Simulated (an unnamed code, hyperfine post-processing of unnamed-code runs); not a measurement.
# Hyperfine shifts in Li2FeP2O7 from spin-polarised DFT, part 2 of 2

Wanted: contact shifts and dipolar anisotropies of 7Li, 31P and 17O in paramagnetic Li2FeP2O7 at 320 K.

DFT, PBEsol+U, plane-wave PAW, default files, collinear spin, scalar-relativistic.

So far: The starting structure; The ferromagnetic state.

**3. Spin flips**

Above the ordering point the moments are not free: their couplings set the Weiss constant, which scales every shift. Reversing one ion measures these couplings, and shows at once how much of each shift that ion sends.

The input, input.yaml:

```yaml
crystal:
  lattice:
    - [5.0409651206, 0.0, 0.0]
    - [2.5191009897, 4.4780466179, 0.0]
    - [0.023896183, 2.6662413163, 12.9574888776]
  atoms:
    - { symbol: Fe, position: [0.0, 0.0, 0.0], spin: -3.5 }
    - { symbol: Fe, position: [0.5, 0.0, 0.5], spin: 3.5 }
    - { symbol: P, position: [0.2111834995, 0.5857166481, 0.6286343083] }
    - { symbol: P, position: [0.2978862601, 0.4139334373, 0.8716615275] }
    - { symbol: P, position: [0.7021137399, 0.5860665627, 0.1283384725] }
    - { symbol: P, position: [0.7888165005, 0.4142833519, 0.3713656917] }
    - { symbol: O, position: [0.6093855814, 0.1215490622, 0.8964406894] }
    - { symbol: O, position: [0.0389902619, 0.3650649411, 0.9140300642] }
    - { symbol: O, position: [0.5165143772, 0.6859763154, 0.4031463634] }
    - { symbol: O, position: [0.211173549, 0.4995867961, 0.7502068034] }
    - { symbol: O, position: [0.9035879268, 0.6341949674, 0.5867607395] }
    - { symbol: O, position: [0.2300738149, 0.8784255955, 0.6035442838] }
    - { symbol: O, position: [0.7015630991, 0.314162402, 0.0967830963] }
    - { symbol: O, position: [0.2984369009, 0.685837598, 0.9032169037] }
    - { symbol: O, position: [0.7699261851, 0.1215744045, 0.3964557162] }
    - { symbol: O, position: [0.0964120732, 0.3658050326, 0.4132392605] }
    - { symbol: O, position: [0.788826451, 0.5004132039, 0.2497931966] }
    - { symbol: O, position: [0.4834856228, 0.3140236846, 0.5968536366] }
    - { symbol: O, position: [0.9610097381, 0.6349350589, 0.0859699358] }
    - { symbol: O, position: [0.3906144186, 0.8784509378, 0.1035593106] }
    - { symbol: Li, position: [0.1211852544, 0.7310595942, 0.401436532] }
    - { symbol: Li, position: [0.3512307541, 0.2692596447, 0.0985039041] }
    - { symbol: Li, position: [0.6487692459, 0.7307403553, 0.9014960959] }
    - { symbol: Li, position: [0.8788147456, 0.2689404058, 0.598563468] }
magnetization:
  spin_polarized: true
kpoints:
  mp_grid: { grid: [6, 6, 2] }
scf:
  lower_state_search: "off"
  occupations: { method: fermi_dirac, width: 0.02 }
hamiltonian:
  xc: pbesol
  hubbard: [{ species: Fe, l: d, u_eff: 4 }]
output:
  efg:
    contact_densities: true
    quadrupole_moments_barn: { O: -0.02558, Li: -0.0401 }
  forces: false
```

On the command line:

```console
> dft run input.yaml --threads 4 --pin off --max-ram 16384MiB --backend cpu --events-out ev --progress --plain --runs-dir out
```

Output:

```text
[a pick of lines, long numbers rounded; other set-up, energy and force rows are left out]
[...]
atom   1  Fe V_zz =   +20.390109   η = 0.1285   by run symmetry: allowed
[...]
atom   2  Fe V_zz =   +20.463945   η = 0.1220   by run symmetry: allowed
[...]
atom   3  P  V_zz =    +5.260687   η = 0.1397   by run symmetry: allowed
[...]
atom   4  P  V_zz =    +5.263613   η = 0.1427   by run symmetry: allowed
[...]
atom   5  P  V_zz =    +5.263613   η = 0.1427   by run symmetry: allowed
[...]
atom   6  P  V_zz =    +5.260687   η = 0.1397   by run symmetry: allowed
[...]
atom   7  O  V_zz =    +8.896985   η = 0.2626   by run symmetry: allowed   C_q = -5.5030 MHz
[...]
atom   8  O  V_zz =    +9.209133   η = 0.3489   by run symmetry: allowed   C_q = -5.6960 MHz
[...]
atom   9  O  V_zz =    +8.963420   η = 0.3056   by run symmetry: allowed   C_q = -5.5441 MHz
[...]
atom  14  O  V_zz =    +8.963001   η = 0.3049   by run symmetry: allowed   C_q = -5.5438 MHz
[...]
atom  15  O  V_zz =    +8.905751   η = 0.2651   by run symmetry: allowed   C_q = -5.5084 MHz
[...]
atom  16  O  V_zz =    +9.196831   η = 0.3457   by run symmetry: allowed   C_q = -5.6884 MHz
[...]
atom  17  O  V_zz =   +15.015889   η = 0.0427   by run symmetry: allowed   C_q = -9.2877 MHz
[...]
atom  18  O  V_zz =    +8.963420   η = 0.3056   by run symmetry: allowed   C_q = -5.5441 MHz
[...]
atom  19  O  V_zz =    +9.209133   η = 0.3489   by run symmetry: allowed   C_q = -5.6960 MHz
[...]
atom  20  O  V_zz =    +8.896985   η = 0.2626   by run symmetry: allowed   C_q = -5.5030 MHz
[...]
atom  21  Li V_zz =    +0.339703   η = 0.0932   by run symmetry: allowed   C_q = -0.3294 MHz
[...]
atom  22  Li V_zz =    +0.339641   η = 0.0990   by run symmetry: allowed   C_q = -0.3293 MHz
[...]
atom  23  Li V_zz =    +0.339641   η = 0.0990   by run symmetry: allowed   C_q = -0.3293 MHz
[...]
atom  24  Li V_zz =    +0.339703   η = 0.0932   by run symmetry: allowed   C_q = -0.3294 MHz
[...]
Occupation matrices written to <dir>
```

Run time: 1.9 min. Hardware: 4 threads of Arm Neoverse V1, shared host; peak memory 2.4 GiB; 7.3 min of CPU time.

The parallel state has -20534.6136 eV at zero smearing. Each flip reverses one ion with all its periodic images. It gives an energy and, by half the change of the contact field, the share of that set of ions in each shift at 320 K (ppm; atoms of one site can get unlike shares):

| atom reversed | energy (eV) | change (meV) | Li(1) | Li(2) | P(1) | P(2) | O(1) | O(2) | O(3) |
| --- | --- | --- | --- | --- | --- | --- | --- | --- | --- |
| Fe1 | -20534.6140 | -0.4 | 0.2 | 73 | 266 | 7530 | 13800 | 14100 | 21 |
| Fe2 | -20534.6140 | -0.4 | 71 | 0.2 | 7460 | 261 | 23 | 43 | 13500 |

In mean-field theory Θ = ΔE (S + 1) / (6 S k_B), as a plain mean over the flips, not weighted by how often each ion occurs: Θ = -1 K. Couplings between an ion and its own images are missing, and in this cell images lie no farther than 1.2 times the shortest distance between magnetic ions, so couplings that may matter are lost and this Θ is not relied on. Θ = 0 is used for the shifts.

**4. The ladder of functionals**

Spin transfer to the ligands hangs on how far the functional delocalises the open shell, so other levels show how much the fields depend on it.

Contact fields (T) with all moments parallel; times on 4 threads of Arm Neoverse V1, shared host. Each level takes the cutoff that its files ask for.

| level | moment (μB) | time | Li(1) | Li(2) | P(1) | P(2) | O(1) | O(2) |
| --- | --- | --- | --- | --- | --- | --- | --- | --- |
| PBEsol +U Fe 4 eV | 8.00 | 2.6 min | 0.0169 | 0.0175 | 1.84 | 1.86 | 3.28 | 3.36 |
| r2SCAN +U Fe 2 eV | 8.00 | 4.8 min | 0.0129 | 0.0135 | 1.85 | 1.87 | 3.81 | 4.08 |
| PBEsol | 8.00 | 2.3 min | 0.0268 | 0.0276 | 2.08 | 2.10 | 4.14 | 4.28 |

**5. From fields to shifts**

The shift is δ = B · g μB (S + 1) / (3 k_B (T − Θ)) with g = 2; at 320 K and Θ = 0 K one tesla gives 4198 ppm. The anisotropy is a sum over point dipoles on the Fe ions, scaled alike; on atoms bound to Fe, spin in their own p shell adds an anisotropy that this leaves out.

| site | nucleus | δ_iso (ppm) | reduced anisotropy (ppm) | asymmetry |
| --- | --- | --- | --- | --- |
| Li(1) | 7Li | 71 | -639 | 0.29 |
| Li(2) | 7Li | 74 | -637 | 0.29 |
| P(1) | 31P | 7720 | -216 | 0.22 |
| P(2) | 31P | 7790 | -219 | 0.20 |
| O(1) | 17O | 13800 | 2840 | 0.07 |
| O(2) | 17O | 14100 | 3150 | 0.04 |
| O(3) | 17O | 13500 | 2700 | 0.04 |
| O(4) | 17O | 3630 | 562 | 0.07 |
| O(5) | 17O | 14000 | 3110 | 0.03 |
| O(6) | 17O | 13700 | 2850 | 0.07 |
| O(7) | 17O | 13600 | 2700 | 0.04 |

The reduced anisotropy is δ_zz − δ_iso, with zz the principal value farthest from δ_iso. The Weiss constant adds its own doubt: exchange couplings from semilocal functionals with a U can miss even their sign, and a Θ lower by 100 K would lower every shift by 24 %.

7Li MAS at 2.35 T (38.9 MHz), 30 kHz, 320 K; contact and dipolar shift alone, no orbital or quadrupolar part; lines under 1.5 % of the strongest are left out. Lines of the NMR spectrum (strongest = 100):

| position (ppm) | label | intensity |
| --- | --- | --- |
| -700.4 | Li(1) -1 | 4.3 |
| -697.9 | Li(2) -1 | 4.3 |
| 71.0 | Li(1) centre | 100 |
| 73.5 | Li(2) centre | 100 |
| 842.4 | Li(1) +1 | 5.4 |
| 845.0 | Li(2) +1 | 5.4 |

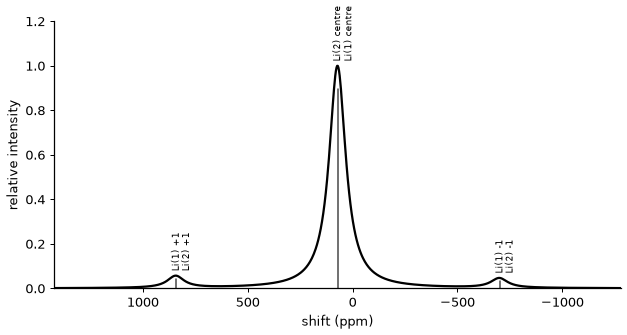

The NMR spectrum, broadened with Lorentzians of width 96 ppm; bars mark the lines.

**6. Outcome**

- spin of Fe: 2.00
- Weiss constant, mean field (rough, not used): -1 K
- 7Li contact shift at 320 K, Θ = 0 K: 71, 74 ppm
- 31P contact shift at 320 K, Θ = 0 K: 7720, 7790 ppm
- 17O contact shift at 320 K, Θ = 0 K: 13800, 14100, 13500, 3630, 14000, 13700, 13600 ppm

In words: At 320 K the Fe moments shift 7Li on Li(1) by 71 ppm, 7Li on Li(2) by 74 ppm, 31P on P(1) by 7720 ppm, 31P on P(2) by 7790 ppm, 17O on O(1) by 13800 ppm and 17O on O(2) by 14100 ppm, scaled with a pure Curie law. No measured Weiss constant is at hand, and the one from single flips is too rough to scale with, so the shifts are given for a pure Curie law; each 30 K of Θ would move them by about 9 %. Over the levels shown that keep the moment, the field at Li(1) runs from 0.0129 T (r2SCAN +U Fe 2 eV) to 0.0268 T (PBEsol). 1 further run of this session (trial settings, or flips that did not finish) is not shown. All this holds only well above the ordering temperature and the strongest exchange, neither of which is computed. The orbital (chemical) shift and the pseudocontact shift from g anisotropy are not included. The moment is taken as spin only; Fe in this state can carry an orbital part, which raises the real effective moment. For anions bound to the magnetic ion the point-dipole anisotropy lacks the spin in their own p orbitals, and their lines are broad and relax fast. The dipole sum is for a spherical crystallite; bulk susceptibility, which broadens real lines, and quadrupolar couplings are left out.

[Logs are printed without paths, hosts, clocks, repeated set-up lines and the standing remarks that a program may print on its own settings, such as how far it seeks lower states.]

[Hosts, paths, dates, database ids (printed as entryN), source tags and the programs' standing remarks are cut or masked in the printed files.]
